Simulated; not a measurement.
# The cluster Zn8H26S8: single points with varied inputs, part 2 of 2

Gaussian basis; the settings change from run to run. The steps go on from the part before.

## Step 4: PBE/def2-SVP

Options: coordinates scaled by 0.92, density fitting with def2-universal-jkfit, D3(BJ) dispersion, the search for lower states set to off.

Input file in.yaml:

```yaml
crystal:
  periodic: [false, false, false]
  atoms:
    - {symbol: S, position_ang: [-2.249343, -2.678612, -0.615471]}
    - {symbol: Zn, position_ang: [-4.232338, -2.062567, 0.133763]}
    - {symbol: S, position_ang: [-3.918788, -1.474602, 2.270169]}
    - {symbol: S, position_ang: [0.711122, -2.157223, -2.038893]}
    - {symbol: Zn, position_ang: [-1.004761, -2.344406, 1.194341]}
    - {symbol: S, position_ang: [-1.280526, -0.160121, 0.982388]}
    - {symbol: Zn, position_ang: [-1.979425, 2.246393, 0.914243]}
    - {symbol: S, position_ang: [0.189794, 1.009472, -1.960906]}
    - {symbol: Zn, position_ang: [1.335633, -2.159243, 0.108538]}
    - {symbol: S, position_ang: [1.938510, -0.135773, 0.706460]}
    - {symbol: Zn, position_ang: [0.369091, 0.861750, 2.197789]}
    - {symbol: S, position_ang: [0.262458, 2.712391, 0.958772]}
    - {symbol: Zn, position_ang: [-1.122919, 2.737235, -1.442747]}
    - {symbol: Zn, position_ang: [3.690248, -1.507187, 0.202335]}
    - {symbol: S, position_ang: [3.836286, 1.792339, -0.683225]}
    - {symbol: Zn, position_ang: [2.196776, 3.913276, -0.346915]}
    - {symbol: H, position_ang: [-2.446217, -3.917340, -0.651017]}
    - {symbol: H, position_ang: [-0.523267, -2.358085, -1.783486]}
    - {symbol: H, position_ang: [-4.192180, -0.173185, -0.623622]}
    - {symbol: H, position_ang: [-5.505411, -2.374108, -0.447703]}
    - {symbol: H, position_ang: [-4.588969, -2.437120, 2.721012]}
    - {symbol: H, position_ang: [-2.715168, -2.155087, 2.375815]}
    - {symbol: H, position_ang: [3.403984, -1.291346, -1.961644]}
    - {symbol: H, position_ang: [0.544772, -0.861506, -2.144814]}
    - {symbol: H, position_ang: [-1.708995, -2.735064, 2.456805]}
    - {symbol: H, position_ang: [-0.725909, 0.034752, -0.134409]}
    - {symbol: H, position_ang: [-2.814693, 2.550569, 2.038664]}
    - {symbol: H, position_ang: [1.200432, 1.756342, -2.147782]}
    - {symbol: H, position_ang: [-3.564925, -0.092198, -0.285571]}
    - {symbol: H, position_ang: [2.793861, -2.794562, 0.004125]}
    - {symbol: H, position_ang: [0.416933, -2.976300, 1.005593]}
    - {symbol: H, position_ang: [1.443842, 0.328357, -0.385750]}
    - {symbol: H, position_ang: [0.600355, 0.591762, 3.585703]}
    - {symbol: H, position_ang: [0.453758, 1.987003, -0.071636]}
    - {symbol: H, position_ang: [-2.242949, 2.026843, -0.601916]}
    - {symbol: H, position_ang: [-1.080306, 4.027320, -2.058760]}
    - {symbol: H, position_ang: [3.575369, -0.620054, -1.781728]}
    - {symbol: H, position_ang: [5.070172, -1.228827, 0.421440]}
    - {symbol: H, position_ang: [4.632141, 2.531663, -1.315592]}
    - {symbol: H, position_ang: [4.716380, 1.461452, 0.151202]}
    - {symbol: H, position_ang: [2.791677, 4.727389, 0.682721]}
    - {symbol: H, position_ang: [1.723468, 3.398212, -1.628277]}
basis:
  gaussian: {orbitals: def2-SVP, fitting: {mean_field: def2-universal-jkfit}}
hamiltonian: {xc: {name: PBE}, dispersion: d3bj}
scf: {lower_state_search: off}
output: {forces: true}
```

Command:

```
> dft run in.yaml --threads 2 --pin off --events-out ev --progress --plain --max-ram 32768MiB --backend cuda --devices 0, --max-vram 18GiB
```

What it wrote:

```text
Functional definition: PBE
  name "PBE"
  cite "Perdew, Burke & Ernzerhof, Phys. Rev. Lett. 77, 3865 (1996) doi:10.1103/PhysRevLett.77.3865"
  parent pbe
  parameter kappa = 0.804
  parameter beta = 0.06672455060314922
  exchange = pbe_x(kappa = kappa, mu = beta*pi^2/3)
  correlation = pbe_c(beta = beta)
these checks for a lower state are left out or cut short: stability, starts, cluster_reference, orbital_swaps, neighbouring_geometries, increment
3604 factors; integrals over basis functions are off by at most 2.5e-1 eV
mean field evaluation 1: about -474251.3718 eV, gradient 1.5e2 eV
mean field evaluation 2: about -474209.9918 eV, gradient 2.3e2 eV
mean field evaluation 4: about -474279.9045 eV, gradient 9.5e0 eV
mean field evaluation 8: about -474280.1341 eV, gradient 1.1e0 eV
mean field evaluation 16: about -474280.1366 eV, gradient 2.7e-4 eV
mean field -474280.13659320 eV, -17429.4735411773 hartree, gradient 9.5e-6 eV, S^2 0.000000; 0 other end points of the search recorded, 0 dependent functions left out
the calculation of the forces begins
reference -474280.13670972 eV, -17429.4735454590 hartree; 197, 197 occupied and 325, 325 virtual orbitals, 3604 factors
Total energy: -474283.01121455 eV, -17429.5791815632 hartree
Atom 0 at    -2.249343    -2.678612    -0.615471 Å, force     0.631253     2.378535    -1.531820 eV/Å
Atom 1 at    -4.232338    -2.062567     0.133763 Å, force    -0.025392     0.391301    -0.003463 eV/Å
Atom 2 at    -3.918788    -1.474602     2.270169 Å, force    -0.335054     4.137010     0.102622 eV/Å
Atom 3 at     0.711122    -2.157223    -2.038893 Å, force     3.265483    -2.611038    -1.948611 eV/Å
Atom 4 at    -1.004761    -2.344406     1.194341 Å, force     0.826110    -0.693619     0.284091 eV/Å
Atom 5 at    -1.280526    -0.160121     0.982388 Å, force    -2.460488    -0.040054     2.489470 eV/Å
Atom 6 at    -1.979425     2.246393     0.914243 Å, force    -0.291783     0.043607    -0.031930 eV/Å
Atom 7 at     0.189794     1.009472    -1.960906 Å, force    -1.958429    -2.272009    -0.694022 eV/Å
Atom 8 at     1.335633    -2.159243     0.108538 Å, force    -0.403428    -0.811139     0.024561 eV/Å
Atom 9 at     1.938510    -0.135773     0.706460 Å, force     1.486063     0.668254     3.186335 eV/Å
Atom 10 at     0.369091     0.861750     2.197789 Å, force     0.205177    -0.055566     0.262722 eV/Å
Atom 11 at     0.262458     2.712391     0.958772 Å, force     0.595556     3.517661     2.296908 eV/Å
Atom 12 at    -1.122919     2.737235    -1.442747 Å, force    -0.357771    -0.004263    -0.056481 eV/Å
Atom 13 at     3.690248    -1.507187     0.202335 Å, force     0.240838    -0.210465    -0.209312 eV/Å
Atom 14 at     3.836286     1.792339    -0.683225 Å, force    -4.116056    -1.074252    -0.692505 eV/Å
Atom 15 at     2.196776     3.913276    -0.346915 Å, force    -0.046512     0.077052     0.191934 eV/Å
Atom 16 at    -2.446217    -3.917340    -0.651017 Å, force    -0.551444    -3.539304    -0.241674 eV/Å
Atom 17 at    -0.523267    -2.358085    -1.783486 Å, force    -2.966581    -0.520661     0.392213 eV/Å
Atom 18 at    -4.192180    -0.173185    -0.623622 Å, force    -2.173025    -0.110922    -1.248282 eV/Å
Atom 19 at    -5.505411    -2.374108    -0.447703 Å, force    -1.809662    -0.486648    -0.823788 eV/Å
Atom 20 at    -4.588969    -2.437120     2.721012 Å, force    -1.911147    -2.632470     1.328114 eV/Å
Atom 21 at    -2.715168    -2.155087     2.375815 Å, force     1.199172    -0.692349     0.348105 eV/Å
Atom 22 at     3.403984    -1.291346    -1.961644 Å, force    -0.570171    -2.295298    -0.742073 eV/Å
Atom 23 at     0.544772    -0.861506    -2.144814 Å, force    -0.271363     2.387501    -0.387098 eV/Å
Atom 24 at    -1.708995    -2.735064     2.456805 Å, force     0.042089    -0.820563     1.326291 eV/Å
Atom 25 at    -0.725909     0.034752    -0.134409 Å, force     1.367918     0.435895    -2.988886 eV/Å
Atom 26 at    -2.814693     2.550569     2.038664 Å, force    -1.182727     0.447491     1.537548 eV/Å
Atom 27 at     1.200432     1.756342    -2.147782 Å, force     2.525275     1.839100    -0.551678 eV/Å
Atom 28 at    -3.564925    -0.092198    -0.285571 Å, force     2.091475     0.429127     1.076238 eV/Å
Atom 29 at     2.793861    -2.794562     0.004125 Å, force     0.408183    -1.444255    -0.150347 eV/Å
Atom 30 at     0.416933    -2.976300     1.005593 Å, force     0.246163    -1.191068     0.728836 eV/Å
Atom 31 at     1.443842     0.328357    -0.385750 Å, force    -1.037895     1.090712    -2.495851 eV/Å
Atom 32 at     0.600355     0.591762     3.585703 Å, force     0.291419    -0.338472     1.958988 eV/Å
Atom 33 at     0.453758     1.987003    -0.071636 Å, force     0.594755    -1.632870    -2.322622 eV/Å
Atom 34 at    -2.242949     2.026843    -0.601916 Å, force    -1.100574    -0.616315    -0.592415 eV/Å
Atom 35 at    -1.080306     4.027320    -2.058760 Å, force     0.033078     1.829968    -0.859618 eV/Å
Atom 36 at     3.575369    -0.620054    -1.781728 Å, force     0.607131     2.287251     0.454027 eV/Å
Atom 37 at     5.070172    -1.228827     0.421440 Å, force     2.015047     0.363444     0.357279 eV/Å
Atom 38 at     4.632141     2.531663    -1.315592 Å, force     2.180122     2.120014    -1.820681 eV/Å
Atom 39 at     4.716380     1.461452     0.151202 Å, force     2.406842    -0.976661     2.380909 eV/Å
Atom 40 at     2.791677     4.727389     0.682721 Å, force     0.778003     1.076529     1.257569 eV/Å
Atom 41 at     1.723468     3.398212    -1.628277 Å, force    -0.467650    -0.450186    -1.591601 eV/Å
Dipole moment:     0.256913    -1.737257    -0.501161 e Å
Checks for a lower state left out: stability, starts, cluster_reference, orbital_swaps, neighbouring_geometries, increment
```

Wall time 6 s (1 × H100 (card shared with other runs) with 2 threads of AMD EPYC 7R13, shared host); peak host memory 1.1 GiB.

Largest force 4.613 eV/Å, dipole 8.77 D.

## Step 5: PBE0/6-31G*

Set apart from the defaults: multiplicity 3, density fitting with def2-universal-jkfit, finite nuclei, D4 dispersion.

Input file in.yaml:

```yaml
crystal:
  periodic: [false, false, false]
  atoms:
    - {symbol: S, position_ang: [-2.444938, -2.911535, -0.668990]}
    - {symbol: Zn, position_ang: [-4.600367, -2.241921, 0.145395]}
    - {symbol: S, position_ang: [-4.259552, -1.602828, 2.467575]}
    - {symbol: S, position_ang: [0.772959, -2.344808, -2.216188]}
    - {symbol: Zn, position_ang: [-1.092132, -2.548267, 1.298197]}
    - {symbol: S, position_ang: [-1.391876, -0.174045, 1.067813]}
    - {symbol: Zn, position_ang: [-2.151549, 2.441731, 0.993742]}
    - {symbol: S, position_ang: [0.206298, 1.097252, -2.131420]}
    - {symbol: Zn, position_ang: [1.451775, -2.347003, 0.117976]}
    - {symbol: S, position_ang: [2.107076, -0.147579, 0.767891]}
    - {symbol: Zn, position_ang: [0.401186, 0.936685, 2.388901]}
    - {symbol: S, position_ang: [0.285280, 2.948251, 1.042143]}
    - {symbol: Zn, position_ang: [-1.220564, 2.975255, -1.568203]}
    - {symbol: Zn, position_ang: [4.011139, -1.638247, 0.219929]}
    - {symbol: S, position_ang: [4.169876, 1.948195, -0.742636]}
    - {symbol: Zn, position_ang: [2.387800, 4.253561, -0.377081]}
    - {symbol: H, position_ang: [-2.658931, -4.257978, -0.707627]}
    - {symbol: H, position_ang: [-0.568769, -2.563136, -1.938572]}
    - {symbol: H, position_ang: [-4.556717, -0.188245, -0.677850]}
    - {symbol: H, position_ang: [-5.984142, -2.580552, -0.486634]}
    - {symbol: H, position_ang: [-4.988010, -2.649043, 2.957622]}
    - {symbol: H, position_ang: [-2.951270, -2.342486, 2.582408]}
    - {symbol: H, position_ang: [3.699983, -1.403637, -2.132222]}
    - {symbol: H, position_ang: [0.592144, -0.936420, -2.331320]}
    - {symbol: H, position_ang: [-1.857603, -2.972896, 2.670440]}
    - {symbol: H, position_ang: [-0.789032, 0.037774, -0.146097]}
    - {symbol: H, position_ang: [-3.059449, 2.772358, 2.215939]}
    - {symbol: H, position_ang: [1.304817, 1.909067, -2.334546]}
    - {symbol: H, position_ang: [-3.874919, -0.100215, -0.310403]}
    - {symbol: H, position_ang: [3.036805, -3.037567, 0.004484]}
    - {symbol: H, position_ang: [0.453188, -3.235109, 1.093036]}
    - {symbol: H, position_ang: [1.569393, 0.356910, -0.419294]}
    - {symbol: H, position_ang: [0.652560, 0.643220, 3.897503]}
    - {symbol: H, position_ang: [0.493215, 2.159786, -0.077865]}
    - {symbol: H, position_ang: [-2.437988, 2.203090, -0.654257]}
    - {symbol: H, position_ang: [-1.174246, 4.377522, -2.237783]}
    - {symbol: H, position_ang: [3.886271, -0.673972, -1.936661]}
    - {symbol: H, position_ang: [5.511057, -1.335682, 0.458087]}
    - {symbol: H, position_ang: [5.034936, 2.751808, -1.429991]}
    - {symbol: H, position_ang: [5.126500, 1.588535, 0.164350]}
    - {symbol: H, position_ang: [3.034432, 5.138466, 0.742088]}
    - {symbol: H, position_ang: [1.873335, 3.693709, -1.769866]}
basis:
  gaussian: {orbitals: "6-31G*", fitting: {mean_field: def2-universal-jkfit}, nuclear_model: gaussian}
magnetization: {spin_polarized: true, initial_magnetization: 2}
hamiltonian: {xc: {name: PBE0}, dispersion: d4}
scf: {omitted_lower_state_checks: [starts]}
output: {forces: true}
```

Same command.

What it wrote:

```text
Functional definition: PBE0
  name "PBE0"
  cite "Adamo & Barone, J. Chem. Phys. 110, 6158 (1999) doi:10.1063/1.478522"
  cite "Perdew, Burke & Ernzerhof, Phys. Rev. Lett. 77, 3865 (1996) doi:10.1103/PhysRevLett.77.3865"
  parent pbe
  parameter a = 0.25
  parameter kappa = 0.804
  parameter beta = 0.06672455060314922
  exchange = (1 - a)*pbe_x(kappa = kappa, mu = beta*pi^2/3) + a*exact_x
  correlation = pbe_c(beta = beta)
these checks for a lower state are left out or cut short: starts
3604 factors; integrals over basis functions are off by at most 2.7e-1 eV
mean field evaluation 1: about -474288.4356 eV, gradient 6.0e1 eV
mean field evaluation 2: about -474272.6630 eV, gradient 9.2e1 eV
mean field evaluation 4: about -474295.6238 eV, gradient 1.8e1 eV
mean field evaluation 8: about -474299.3453 eV, gradient 9.9e-1 eV
mean field evaluation 16: about -474299.3776 eV, gradient 3.8e-1 eV
mean field evaluation 32: about -474299.6086 eV, gradient 2.4e-5 eV
mean field -474299.60856155 eV, -17430.1891228153 hartree, gradient 3.0e-7 eV, S^2 2.007178; 0 other end points of the search recorded, 0 dependent functions left out
the calculation of the forces begins
reference -474299.60865073 eV, -17430.1891260927 hartree; 198, 196 occupied and 294, 296 virtual orbitals, 3604 factors
Total energy: -474301.80272544 eV, -17430.2697568513 hartree
Atom 0 at    -2.444938    -2.911535    -0.668990 Å, force    -0.332906    -0.457331     0.234672 eV/Å
Atom 1 at    -4.600367    -2.241921     0.145395 Å, force     0.085112    -0.140553     0.023549 eV/Å
Atom 2 at    -4.259552    -1.602828     2.467575 Å, force    -0.067403    -0.704790    -0.067373 eV/Å
Atom 3 at     0.772959    -2.344808    -2.216188 Å, force    -0.582304     0.543264     0.111039 eV/Å
Atom 4 at    -1.092132    -2.548267     1.298197 Å, force     0.134353     0.006974    -0.061031 eV/Å
Atom 5 at    -1.391876    -0.174045     1.067813 Å, force     0.291186     0.175230    -0.174213 eV/Å
Atom 6 at    -2.151549     2.441731     0.993742 Å, force     0.027880    -0.013136     0.126909 eV/Å
Atom 7 at     0.206298     1.097252    -2.131420 Å, force    -0.055370     1.183408    -0.440786 eV/Å
Atom 8 at     1.451775    -2.347003     0.117976 Å, force     0.409001     0.040030     0.201887 eV/Å
Atom 9 at     2.107076    -0.147579     0.767891 Å, force     0.057937    -0.466046     0.159057 eV/Å
Atom 10 at     0.401186     0.936685     2.388901 Å, force     0.227959    -0.209779    -0.339833 eV/Å
Atom 11 at     0.285280     2.948251     1.042143 Å, force     0.174931    -0.334454    -0.456916 eV/Å
Atom 12 at    -1.220564     2.975255    -1.568203 Å, force    -0.372831    -0.763741     0.226479 eV/Å
Atom 13 at     4.011139    -1.638247     0.219929 Å, force    -0.341562    -0.096106     0.311041 eV/Å
Atom 14 at     4.169876     1.948195    -0.742636 Å, force     0.550855     0.226934    -0.032897 eV/Å
Atom 15 at     2.387800     4.253561    -0.377081 Å, force    -0.141171    -0.091978     0.542724 eV/Å
Atom 16 at    -2.658931    -4.257978    -0.707627 Å, force     0.066383     0.429854    -0.046498 eV/Å
Atom 17 at    -0.568769    -2.563136    -1.938572 Å, force     0.476036     0.087380    -0.162604 eV/Å
Atom 18 at    -4.556717    -0.188245    -0.677850 Å, force     0.727020     0.177524     0.352638 eV/Å
Atom 19 at    -5.984142    -2.580552    -0.486634 Å, force     0.195007     0.038791     0.106606 eV/Å
Atom 20 at    -4.988010    -2.649043     2.957622 Å, force     0.259911     0.419073    -0.099643 eV/Å
Atom 21 at    -2.951270    -2.342486     2.582408 Å, force    -0.305914     0.229264     0.058720 eV/Å
Atom 22 at     3.699983    -1.403637    -2.132222 Å, force     0.218404     0.858107     0.088050 eV/Å
Atom 23 at     0.592144    -0.936420    -2.331320 Å, force     0.145140    -1.044674     0.053232 eV/Å
Atom 24 at    -1.857603    -2.972896     2.670440 Å, force     0.014187     0.067360    -0.169676 eV/Å
Atom 25 at    -0.789032     0.037774    -0.146097 Å, force    -0.241131    -0.166486     0.434551 eV/Å
Atom 26 at    -3.059449     2.772358     2.215939 Å, force     0.073406     0.002824    -0.155911 eV/Å
Atom 27 at     1.304817     1.909067    -2.334546 Å, force    -0.168199    -0.266185     0.012592 eV/Å
Atom 28 at    -3.874919    -0.100215    -0.310403 Å, force    -0.703117    -0.035775    -0.390600 eV/Å
Atom 29 at     3.036805    -3.037567     0.004484 Å, force    -0.066915     0.181420     0.072294 eV/Å
Atom 30 at     0.453188    -3.235109     1.093036 Å, force     0.014089     0.216358    -0.134866 eV/Å
Atom 31 at     1.569393     0.356910    -0.419294 Å, force     0.066107     0.181122     0.141674 eV/Å
Atom 32 at     0.652560     0.643220     3.897503 Å, force    -0.066860     0.083775    -0.121882 eV/Å
Atom 33 at     0.493215     2.159786    -0.077865 Å, force     0.085750     0.242208     0.718299 eV/Å
Atom 34 at    -2.437988     2.203090    -0.654257 Å, force     0.120679     0.306645    -0.372517 eV/Å
Atom 35 at    -1.174246     4.377522    -2.237783 Å, force     0.169906     0.068272     0.055074 eV/Å
Atom 36 at     3.886271    -0.673972    -1.936661 Å, force    -0.235995    -0.745820    -0.392745 eV/Å
Atom 37 at     5.511057    -1.335682     0.458087 Å, force    -0.217608    -0.014666    -0.035651 eV/Å
Atom 38 at     5.034936     2.751808    -1.429991 Å, force    -0.295338    -0.314036     0.194189 eV/Å
Atom 39 at     5.126500     1.588535     0.164350 Å, force    -0.357215     0.158379    -0.196948 eV/Å
Atom 40 at     3.034432     5.138466     0.742088 Å, force    -0.025837    -0.025309    -0.336630 eV/Å
Atom 41 at     1.873335     3.693709    -1.769866 Å, force    -0.013564    -0.033328    -0.036056 eV/Å
Dipole moment:     0.135377    -1.120865    -0.741114 e Å
Checks for a lower state left out: starts
```

Run time: 35 s. Hardware: 1 × H100 (card shared with other runs) with 2 threads of AMD EPYC 7R13, shared host; peak host memory 3.7 GiB.

Largest force 1.264 eV/Å, dipole 6.49 D, ⟨S²⟩ 2.007.

## Step 6: All runs side by side

| level | charge | multiplicity | geometry | functions | energy (eV) | time |
| --- | --- | --- | --- | --- | --- | --- |
| PBEsol/6-31G* | 0 | 3 | shaken | 492 | -473836.365 | 46 s |
| r2SCAN50/def2-SVP | 0 | 3 | relaxed | 522 | -474357.501 | 21 s |
| PBE/def2-SVP | 0 | 1 | scaled | 522 | -474283.011 | 6 s |
| PBE0/6-31G* | 0 | 3 | relaxed | 492 | -474301.803 | 35 s |

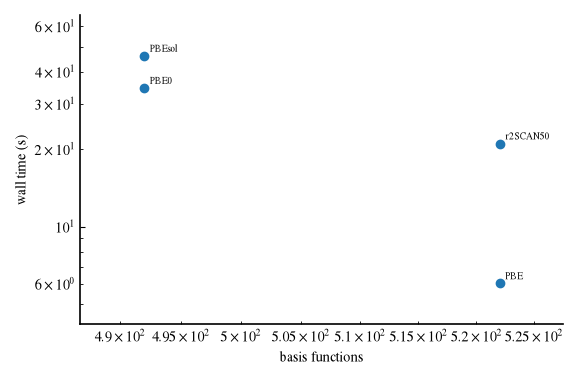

Wall time against the number of basis functions (shared host).

## Step 7: What came out

This closing draws on all 2 parts.

```
quantity                value
    runs                    4
quickest    PBE/def2-SVP, 6 s
 slowest  PBEsol/6-31G*, 46 s
```

The runs differ in state or geometry as well as level, so their energies can't be set against each other. Run time spans a factor of 8, from PBE/def2-SVP to PBEsol/6-31G*. The jobs differ in tasks and options as well as level.
